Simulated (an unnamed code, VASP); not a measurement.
**Cross-check of CdGeAs2 between VASP and the unnamed code**

Aim: how closely do two programs agree when they are given the same cell, functional and k mesh? Valence electrons are named where the data sets of a main pair hold unlike numbers.

Program: the unnamed code. Level of theory: plane waves, with VASP 6.6.1 beside it; band structure at LDA, band structure at PBE and band structure at LDA, spin-orbit coupling. Results are calculated unless marked as measured.

### Step 1. The structure

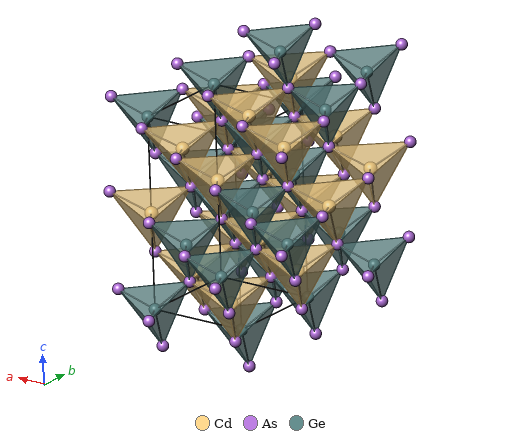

The starting structure, seen from a free direction (cadmium orange, arsenic purple, germanium teal). 1×2×1 cells are drawn. This picture shows the conventional cell, with its axes. Some periodic images of atoms are drawn too.

Coordinates:

```xyz
8
Lattice="-2.9716 2.9716 5.6073 2.9716 -2.9716 5.6073 2.9716 2.9716 -5.6073" Properties=species:S:1:pos:R:3 pbc="T T T"
Cd    0.0000    0.0000    5.6073
Cd    2.9716    0.0000    2.8037
As    1.4858    1.3147   -1.4018
As    1.6568   -1.4858    7.0091
As    1.4858    1.6568    4.2055
As    1.3147    4.4573    1.4018
Ge    0.0000    2.9715    2.8037
Ge    0.0000    0.0000    0.0000
```

### Step 2. VASP: band structure, LDA

The same path points are solved in both programs, so levels can be compared one by one.

Lines of VASP's logs that name or quote its potential files are left out.

Contents of INCAR:

```
SYSTEM = CdGeAs2
PREC = Accurate
ENCUT = 360
EDIFF = 1E-06
NELM = 100
ISMEAR = 0
SIGMA = 0.03
LREAL = .FALSE.
ALGO = Normal
GGA = CA
NBANDS = 56
LORBIT = 11
LWAVE = .FALSE.
LCHARG = .FALSE.
KPAR = 4
```

Contents of POSCAR:

```
CdGeAs2
1.0
   -2.9715500000      2.9715500000      5.6073000000
    2.9715500000     -2.9715500000      5.6073000000
    2.9715500000      2.9715500000     -5.6073000000
Cd As Ge
2 4 2
Direct
    0.5000000000      0.5000000000      0.0000000000
    0.2500000000      0.7500000000      0.5000000000
    0.0962175700      0.1250000000      0.4712175700
    0.3750000000      0.9037824300      0.0287824300
    0.6537824300      0.6250000000      0.5287824300
    0.8750000000      0.3462175700      0.9712175700
    0.7500000000      0.2500000000      0.5000000000
    0.0000000000      0.0000000000      0.0000000000
```

Contents of KPOINTS:

```
Automatic mesh
0
Gamma
6 6 6
0 0 0
```

Contents of KPOINTS_OPT:

```
Line mode
8
Line-mode
Reciprocal
  0.00000000   0.00000000   0.00000000 GAMMA
  0.00000000   0.00000000   0.50000000 X

  0.00000000   0.00000000   0.50000000 X
 -0.14041985   0.14041985   0.50000000 Y

 -0.14041985   0.14041985   0.50000000 Y
 -0.32020992   0.32020992   0.32020992 S

 -0.32020992   0.32020992   0.32020992 S
  0.00000000   0.00000000   0.00000000 GAMMA

  0.00000000   0.00000000   0.00000000 GAMMA
  0.50000000   0.50000000  -0.50000000 Z

  0.50000000   0.50000000  -0.50000000 Z
  0.32020992   0.67979008  -0.32020992 S1

  0.32020992   0.67979008  -0.32020992 S1
  0.00000000   0.50000000   0.00000000 N

  0.00000000   0.50000000   0.00000000 N
  0.25000000   0.25000000   0.25000000 P

  0.25000000   0.25000000   0.25000000 P
  0.50000000   0.50000000  -0.14041985 Y1

  0.50000000   0.50000000  -0.14041985 Y1
  0.50000000   0.50000000  -0.50000000 Z

  0.00000000   0.00000000   0.50000000 X
  0.25000000   0.25000000   0.25000000 P
```

PAW data sets: Cd, As and Ge_d (LDA family, release 64).

Command:

```console
$ mpirun -np 4 vasp_std
```

Numbers of over 12 decimals in the logs are rounded to 6 here.

Log:

```text
[banner, memory and clock lines left out]
running    4 mpi-ranks, on    1 nodes
 distrk:  each k-point on    1 cores,    4 groups
 distr:  one band on    1 cores,    1 groups

 POSCAR found type information on POSCAR CdAsGe
 POSCAR found :  3 types and       8 ions
 LDA part: xc-table for (Slater(with rela. corr.)+CA(PZ))
 , standard interpolation
 POSCAR, INCAR and KPOINTS ok, starting setup
 FFT: planning ... GRIDC
 FFT: planning ... GRID_SOFT
 FFT: planning ... GRID
 WAVECAR not read
 entering main loop
       N       E                     dE             d eps       ncg     rms          rms(c)
DAV:   1     0.595280547649E+03    0.59528E+03   -0.25831E+04  4432   0.170E+03
DAV:   2     0.559413205824E+02   -0.53934E+03   -0.50596E+03  3432   0.609E+02
DAV:   3    -0.315032940182E+02   -0.87445E+02   -0.86182E+02  3840   0.134E+02
DAV:   4    -0.363390249310E+02   -0.48357E+01   -0.48259E+01  3944   0.368E+01
DAV:   5    -0.364285537880E+02   -0.89529E-01   -0.89518E-01  3856   0.510E+00    0.911E+00
DAV:   6    -0.355134735360E+02    0.91508E+00   -0.10697E+00  3896   0.840E+00    0.706E+00
DAV:   7    -0.353841175880E+02    0.12936E+00   -0.60713E-01  4072   0.282E+00    0.249E+00
DAV:   8    -0.353712168248E+02    0.12901E-01   -0.70150E-02  3832   0.177E+00    0.478E-01
DAV:   9    -0.353695920847E+02    0.16247E-02   -0.80080E-03  3920   0.749E-01    0.103E-01
DAV:  10    -0.353693446377E+02    0.24745E-03   -0.79296E-04  3840   0.216E-01    0.515E-02
DAV:  11    -0.353693691665E+02   -0.24529E-04   -0.27639E-04  3808   0.751E-02    0.248E-02
DAV:  12    -0.353693629943E+02    0.61722E-05   -0.43305E-05  3544   0.449E-02    0.141E-02
DAV:  13    -0.353693635305E+02   -0.53627E-06   -0.35846E-06  3368   0.118E-02
   1 F= -.35369364E+02 E0= -.35369364E+02  d E =-.358567E-08
 Start KPOINTS_OPT (optional k-point list driver)
k-point batch [1-30\88]
       N       E                     dE             ncg
DAV:   1     0.212407959212E+03   -0.32961E+05     4432
DAV:   2    -0.159194010650E+05   -0.16132E+05     3400
DAV:   3    -0.185328354509E+05   -0.26134E+04     3784
DAV:   4    -0.186760108214E+05   -0.14318E+03     3912
DAV:   5    -0.186785775763E+05   -0.25668E+01     3808
DAV:   6    -0.186786353845E+05   -0.57808E-01     4008
DAV:   7    -0.186786377453E+05   -0.23609E-02     3824
DAV:   8    -0.186786378837E+05   -0.13840E-03     4048
DAV:   9    -0.186786378890E+05   -0.52904E-05     2832
DAV:  10    -0.186786378893E+05   -0.28675E-06     2368
[...]
k-point batch [61-88\88]
       N       E                     dE             ncg
DAV:   1     0.269114848928E+04   -0.38844E+05     4176
DAV:   2    -0.122444858049E+05   -0.14936E+05     3168
DAV:   3    -0.146595381896E+05   -0.24151E+04     3544
DAV:   4    -0.147907951303E+05   -0.13126E+03     3648
DAV:   5    -0.147931704301E+05   -0.23753E+01     3616
DAV:   6    -0.147932230577E+05   -0.52628E-01     3712
DAV:   7    -0.147932251878E+05   -0.21300E-02     3632
DAV:   8    -0.147932253122E+05   -0.12443E-03     3768
DAV:   9    -0.147932253171E+05   -0.48983E-05     2648
DAV:  10    -0.147932253174E+05   -0.27448E-06     2240
```

OUTCAR, selected parts (step 2):

```text
ion  position               nearest neighbor table
   1  0.500  0.500  0.000-   5 2.63   4 2.63   6 2.63   3 2.63
   2  0.250  0.750  0.500-   4 2.63   3 2.63   5 2.63   6 2.63
   3  0.096  0.125  0.471-   7 2.43   8 2.43   2 2.63   1 2.63
   4  0.375  0.904  0.029-   7 2.43   8 2.43   1 2.63   2 2.63
   5  0.654  0.625  0.529-   8 2.43   7 2.43   2 2.63   1 2.63
   6  0.875  0.346  0.971-   7 2.43   8 2.43   1 2.63   2 2.63
   7  0.750  0.250  0.500-   4 2.43   3 2.43   5 2.43   6 2.43
   8  0.000  0.000  0.000-   5 2.43   4 2.43   3 2.43   6 2.43

  LATTYP: Found a body centered tetragonal cell.
 ALAT       =     5.9431000000
 C/A-ratio  =     1.8869950026

 Subroutine GETGRP returns: Found  8 space group operations
 (whereof  4 operations were pure point group operations)

The static configuration has the point symmetry S_4 .
 The point group associated with its full space group is D_2d.

 Found     30 irreducible k-points:

   k-points           NKPTS =     30   k-points in BZ     NKDIM =     30   number of bands    NBANDS=     56

   dimension x,y,z NGX =    48 NGY =   48 NGZ =   48
   dimension x,y,z NGXF=    96 NGYF=   96 NGZF=   96

   ENCUT  =  360.0 eV  26.46 Ry    5.14 a.u.  10.84 10.84 10.84*2*pi/ulx,y,z

   NELECT =      72.0000    total number of electrons

 k-points in reciprocal lattice and weights: Automatic mesh
   0.00000000  0.00000000  0.00000000       0.005
   0.16666667  0.00000000 -0.00000000       0.037
   0.33333333  0.00000000 -0.00000000       0.037
   0.50000000 -0.00000000  0.00000000       0.019
   0.16666667  0.16666667 -0.00000000       0.037
   0.33333333  0.16666667 -0.00000000       0.074
   0.50000000  0.16666667  0.00000000       0.074
  -0.33333333  0.16666667  0.00000000       0.074
  -0.16666667  0.16666667  0.00000000       0.019
[...]
-0.33333333 -0.33333333  0.33333333       0.009
   0.50000000  0.50000000  0.50000000       0.005

 average (electrostatic) potential at core
       1 -39.2347       2 -39.2347       3 -54.7454       4 -54.7454       5 -54.7454
       6 -54.7454       7 -77.3387       8 -77.3387

 E-fermi :   2.9881

 k-point     1 :       0.0000    0.0000    0.0000
  band No.  band energies     occupation
    ...
     32       0.7846      2.00000
     33       0.7846      2.00000
     34       2.7309      2.00000
     35       2.8494      2.00000
     36       2.8494      2.00000
     37       3.0863      0.00000
     38       4.1828      0.00000
     39       4.6175      0.00000
     40       5.8631      0.00000
     41       5.8631      0.00000
    ...

 k-point     2 :       0.1667    0.0000   -0.0000
  band No.  band energies     occupation
    ...
     32       0.7583      2.00000
     33       0.9214      2.00000
     34       1.3899      2.00000
     35       2.5175      2.00000
     36       2.8810      2.00000
     37       4.0114      0.00000
     38       4.6226      0.00000
     39       5.0573      0.00000
     40       5.5609      0.00000
     41       5.9304      0.00000
    ...

 k-point     3 :       0.3333    0.0000   -0.0000
  band No.  band energies     occupation
    ...
     32       0.1384      2.00000
     33       0.7879      2.00000
     34       1.4716      2.00000
     35       1.9293      2.00000
     36       2.5600      2.00000
     37       4.5973      0.00000
     38       4.8838      0.00000
     39       5.6207      0.00000
     40       5.8743      0.00000
     41       6.0390      0.00000
    ...

  Total       -1.7084882     -1.7084882     -1.2828740      0.0000000      0.0000000      0.0000000
  in kB      -13.8211029    -13.8211029    -10.3780255      0.0000000      0.0000000      0.0000000
  external PRESSURE =     -12.6734104 kB  Pullay stress =       0.0000000 kB

  energy-cutoff  :      360.00
  volume of cell :      198.05
      direct lattice vectors                 reciprocal lattice vectors
    -2.971550000  2.971550000  5.607300000     0.000000000  0.168262355  0.089169476
     2.971550000 -2.971550000  5.607300000     0.168262355  0.000000000  0.089169476
     2.971550000  2.971550000 -5.607300000     0.168262355  0.168262355  0.000000000

 POSITION                                       TOTAL-FORCE (eV/Angst)
 -----------------------------------------------------------------------------------
      0.00000      0.00000      5.60730        -0.000000     -0.000000     -0.000000
      2.97155      0.00000      2.80365        -0.000000     -0.000000      0.000000
      1.48578      1.31472     -1.40183        -0.000000      0.231631     -0.000000
      1.65683     -1.48578      7.00913        -0.231631     -0.000000     -0.000000
      1.48578      1.65683      4.20548        -0.000000     -0.231631     -0.000000
      1.31472      4.45733      1.40182         0.231631     -0.000000     -0.000000
      0.00000      2.97155      2.80365        -0.000000     -0.000000      0.000000
      0.00000      0.00000      0.00000        -0.000000     -0.000000     -0.000000
 -----------------------------------------------------------------------------------
    total drift:                               -0.000001     -0.000001      0.000002

  FREE ENERGIE OF THE ION-ELECTRON SYSTEM (eV)
  ---------------------------------------------------
  free  energy   TOTEN  =       -35.3693635305 eV

  energy  without entropy=      -35.3693635270  energy(sigma->0) =      -35.36936353

 total charge
# of ion       s       p       d       tot
------------------------------------------
    1        0.509   0.364   9.489  10.362
    2        0.509   0.364   9.489  10.362
    3        1.239   1.534   0.033   2.806
    4        1.239   1.534   0.033   2.806
    5        1.239   1.534   0.033   2.806
    6        1.239   1.534   0.033   2.806
    7        1.139   1.179  10.058  12.377
    8        1.139   1.179  10.058  12.377
--------------------------------------------------
tot          8.251   9.225  39.224  56.700

[... 3 further parts left out ...]
```

The run ends at a pressure of -1.27 GPa, with forces up to 0.23 eV/Å.

### Step 3. The unnamed code: band structure, LDA

The unnamed code runs on its default PAW (the set named soft_2) files.

The same cell, functional (in two slightly different forms), mesh and smearing now go to the unnamed code, which takes its cutoff from its data sets.

Contents of input.yaml:

```yaml
crystal:
  lattice:
    - [-2.97155, 2.97155, 5.6073]
    - [2.97155, -2.97155, 5.6073]
    - [2.97155, 2.97155, -5.6073]
  atoms:
    - { symbol: Cd, position: [0.5, 0.5, 0.0] }
    - { symbol: Cd, position: [0.25, 0.75, 0.5] }
    - { symbol: As, position: [0.09621757, 0.125, 0.47121757] }
    - { symbol: As, position: [0.375, 0.90378243, 0.02878243] }
    - { symbol: As, position: [0.65378243, 0.625, 0.52878243] }
    - { symbol: As, position: [0.875, 0.34621757, 0.97121757] }
    - { symbol: Ge, position: [0.75, 0.25, 0.5] }
    - { symbol: Ge, position: [0.0, 0.0, 0.0] }
hamiltonian:
  xc: lda
  pseudopotentials: { kind: paw }
kpoints:
  mp_grid: { grid: [6, 6, 6] }
  band_path:
    path:
      - [0.0, 0.0, 0.0]
      - [0.0, 0.0, 0.21429]
      - [0.0, 0.0, 0.42857]
      - [-0.02006, 0.02006, 0.5]
      - [-0.08024, 0.08024, 0.5]
      - [-0.14042, 0.14042, 0.5]
      - [-0.19179, 0.19179, 0.44863]
      - [-0.26884, 0.26884, 0.37158]
      - [-0.32021, 0.32021, 0.32021]
      - [-0.18298, 0.18298, 0.18298]
      - [-0.04574, 0.04574, 0.04574]
      - [0.07143, 0.07143, -0.07143]
      - [0.28571, 0.28571, -0.28571]
      - [0.5, 0.5, -0.5]
      - [0.44863, 0.55137, -0.44863]
      - [0.37158, 0.62842, -0.37158]
      - [0.32021, 0.67979, -0.32021]
      - [0.18298, 0.60274, -0.18298]
      - [0.04574, 0.52568, -0.04574]
      - [0.03571, 0.46429, 0.03571]
      - [0.14286, 0.35714, 0.14286]
      - [0.25, 0.25, 0.25]
      - [0.32143, 0.32143, 0.13845]
      - [0.42857, 0.42857, -0.02887]
      - [0.5, 0.5, -0.14042]
      - [0.5, 0.5, -0.29453]
      - [0.5, 0.5, -0.44863]
      - [0.03571, 0.03571, 0.46429]
      - [0.14286, 0.14286, 0.35714]
      - [0.25, 0.25, 0.25]
    npoints: 1
scf:
  occupations: { method: gaussian, width: 0.03 }
  n_extra_bands: 10
output:
  forces: true
  stress: true
  eigenvalues: true
  write_density: true
  write_potential: true
  elf: true
  volumetric_format: npy
```

Command:

```console
$ dft run input.yaml --threads 4 --pin off --max-ram 9216MiB --backend cpu --events-out ev --progress --plain --runs-dir out
```

Log:

```text
scf.n_extra_bands = 10 over 64 filled bands (N_el = 128.0): the run solves 74 bands
Engine: dft, x86_64-unknown-linux-gnu
Pseudopotentials: kind: paw
Pseudopotential: Cd, paw, valence charge 20, recommended cutoff 420 eV (normal), Cd.paw
Pseudopotential: As, paw, valence charge 15, recommended cutoff 420 eV (normal), As.paw
Pseudopotential: Ge, paw, valence charge 14, recommended cutoff 420 eV (normal), Ge.paw
Functional definition: SPW92
  exchange = slater_x
  correlation = pw_c
Crystal: 8 atoms, lattice volume = 198.052 Å³
Basis set: ecut = 420 eV, 3831 PW (Γ)
Bands: 74, of which v1, the nominal top of the filled ones, is band 64 counted from 1 (63 counted from 0)
Symmetry: 8 space group operations
Space group: I-42d (ITA 122), of the structure as read, at distance tolerance 5.8e-5 Å
k-points: 30 of 216 (time reversal used)
Non-local potential: Cd, projectors of the file, l = 0: 3, l = 1: 2, l = 2: 2, l = 3: 1
Non-local potential: As, projectors of the file, l = 0: 2, l = 1: 2, l = 2: 3, l = 3: 1
Non-local potential: Ge, projectors of the file, l = 0: 2, l = 1: 2, l = 2: 3, l = 3: 1
PAW form: soft (Blöchl's): semilocal exchange-correlation on the pseudo side does not see the compensation charge
PAW frozen core: Cd, regenerated for the run's functional, and the local potential with it (the file was generated under x = pbe(κ = 0.804, μ = 0.219515), c = pbe(β = 0.066725))
PAW frozen core: As, regenerated for the run's functional, and the local potential with it (the file was generated under x = pbe(κ = 0.804, μ = 0.219515), c = pbe(β = 0.066725))
PAW frozen core: Ge, regenerated for the run's functional, and the local potential with it (the file was generated under x = pbe(κ = 0.804, μ = 0.219515), c = pbe(β = 0.066725))
PAW one-centre angular grid: Cd, 590 points (default); XC on 64 Gauss nodes
PAW one-centre angular grid: As, 590 points (default); XC on 64 Gauss nodes
PAW one-centre angular grid: Ge, 590 points (default); XC on 64 Gauss nodes
Initial density: superposition of atomic densities (neutral atoms: chi_scale 0, normalization atom), corrected by the library's trained network
Initial wavefunctions: pseudopotential atomic-orbital guess
Functional: x = slater, c = lda
SCF iter   1: F=—  HF=-43762.298392 eV  |F-HF|=—  |Δ(HF+E_count)|=         —  Δρ=6.19e-3  dr2=4.95e-2  ethr=1.77e-3  ⟨swp⟩=6.0  Hψ=7389  notcnv=0  defer=3
preconditioner: auto → Resta (q_TF=auto, 2.537 Å⁻¹)  ε∞=4.8  [insulator: Δε(μ)=0.210 eV  Ē_g=9.815 eV  σ=0.030 eV  W_gap=1.00  n_scr=60 (ndim 8)  ℏωp=19.0 eV  f_vac=0.119  D(μ)=0.00/eV (n_scr^D=0)  ε∞_Penn≈4.8]
SCF iter   2: F=—  HF=-43762.285283 eV  |F-HF|=—  |Δ(HF+E_count)|=   1.31e-2  Δρ=2.67e-3  dr2=9.18e-3  ethr=3.87e-5  ⟨swp⟩=2.0  Hψ=4608  notcnv=0  defer=132
SCF iter   3: F=—  HF=-43762.283519 eV  |F-HF|=—  |Δ(HF+E_count)|=   1.76e-3  Δρ=9.89e-4  dr2=1.54e-3  ethr=7.17e-6  ⟨swp⟩=1.4  Hψ=2102  notcnv=0  defer=132
SCF iter   4: F=—  HF=-43762.283314 eV  |F-HF|=—  |Δ(HF+E_count)|=   2.05e-4  Δρ=1.45e-4  dr2=4.49e-5  ethr=1.21e-6  ⟨swp⟩=2.0  Hψ=2398  notcnv=0  defer=132
SCF iter   5: F=—  HF=-43762.283342 eV  |F-HF|=—  |Δ(HF+E_count)|=   2.85e-5  Δρ=7.72e-5  dr2=1.28e-5  ethr=3.51e-8  ⟨swp⟩=2.0  Hψ=3768  notcnv=0  defer=132
SCF iter   6: F=—  HF=-43762.283344 eV  |F-HF|=—  |Δ(HF+E_count)|=   1.33e-6  Δρ=2.20e-5  dr2=1.31e-6  ethr=1.00e-8  ⟨swp⟩=2.0  Hψ=3768  notcnv=0  defer=132
SCF iter   7: F=-43762.283344 eV  HF=-43762.283344 eV  |F-HF|=9.37e-9  |Δ(HF+E_count)|=   2.45e-7  Δρ=4.31e-6  dr2=3.91e-8  ethr=7.81e-11  ⟨swp⟩=10.5  Hψ=14732  notcnv=0
SCF 1 converged in 7 iterations: F = -43762.283344 eV  dr2 = 3.91e-8
  greatest PAW one-centre occupation: 1.000 electrons in one spin orbital (limit 2), on the Cd atom at site 1 (counted from 0), in its partial waves of l = 0
NSCF: frozen V_eff on 30 k-points
SCF converged after 7 iterations
Free energy (F): -43762.283344 eV
Harris-Foulkes:  -43762.283344 eV  (|F-HF|=9.37e-9)
Internal energy: -43762.283344 eV  (E = F + TS)
E sigma→0 (E₀):  -43762.283344 eV
Fermi energy:    8.486778 eV
--- Per-component energies (eV) ---
  E_band       = -2336.594722
  E_kinetic    = 1648.728991
  E_local      = -19914.100766  (includes V_loc(G=0)·N_el)
  E_nonlocal   = -1737.417366
  E_hartree    = 9682.536683
  E_xc         = -817.445543
  E_vxc        = -891.606146  (∫ρ·V_xc dr)
  E_paw        = -18791.112777  (= ΣΔE_a)
  E_vpaw       = -807.281890  (= ΣTr[D̂ρ^β])
  E_aug_tail   = 0.000550  (compensation charges beyond the density's cutoff)
  E_ewald      = -13847.123825
  E_core_change = 13.650710  (= ΣΔE_core)
  E_smearing   = -0.000000  (= −TS)
  E_closure    = 0.000000  (closes the sum)
  Σ components = -43762.283344   (vs F -43762.283344, Δ=0.00e0)
--- Forces (eV/Å), atoms counted from 1 ---
  atom   1  Cd    -0.00000000     0.00000000     0.00000000
  atom   2  Cd    -0.00000000    -0.00000000     0.00000000
  atom   3  As     0.00000000     0.24186229    -0.00000000
  atom   4  As    -0.24186229     0.00000000    -0.00000000
  atom   5  As     0.00000000    -0.24186229    -0.00000000
  atom   6  As     0.24186229     0.00000000    -0.00000000
  atom   7  Ge    -0.00000000    -0.00000000     0.00000000
  atom   8  Ge    -0.00000000     0.00000000     0.00000000
  max |Σ_I F_I| component: 6.94e-18 eV/Å
--- Stress (GPa, compression-positive) ---
       -1.472133       0.000000       0.000000
        0.000000      -1.472133       0.000000
        0.000000       0.000000      -1.107947
  P = ⅓ Tr σ = -1.3507 GPa (-13.507 kbar)
--- Band table (eV; the first three rows and the last of 30) ---
  k-point 0: bands = [... 60 lower, 6.2883, 8.1901, 8.3459, 8.3459, 8.5848, 9.6889, 10.1150, 11.3699, ... 6 higher]
  k-point 1: bands = [... 60 lower, 6.3969, 6.7743, 7.9444, 8.2337, 9.6389, 9.9945, 11.1951, 11.2326, ... 6 higher]
  k-point 2: bands = [... 60 lower, 6.8427, 6.8956, 7.4896, 7.9887, 9.9212, 9.9879, 10.7435, 11.2046, ... 6 higher]
  k-point 29: bands = [... 60 lower, 6.5877, 6.5877, 7.4630, 7.4630, 9.8170, 9.8170, 10.0325, 10.0325, ... 6 higher]
```

Run time: 9.7 s. Hardware: 4 threads of INTEL XEON PLATINUM 8581C at 2.10GHz (Emerald Rapids), shared host; peak memory 1 GiB.

The column dr2 measures how far the density is from self-consistency, as an energy; F and HF (Harris–Foulkes) agree once it is small.

[end of part 1 of 3]

[Lines on the potential files, build, host, timing and source positions are cut from VASP's logs without a mark.]

[Logs are printed without paths, hosts, clocks, repeated set-up lines and the standing remarks that a program may print on its own settings, such as how far it seeks lower states.]

[Hosts, paths, dates, database ids (printed as entryN), source tags and the programs' standing remarks are cut or masked in the printed files.]
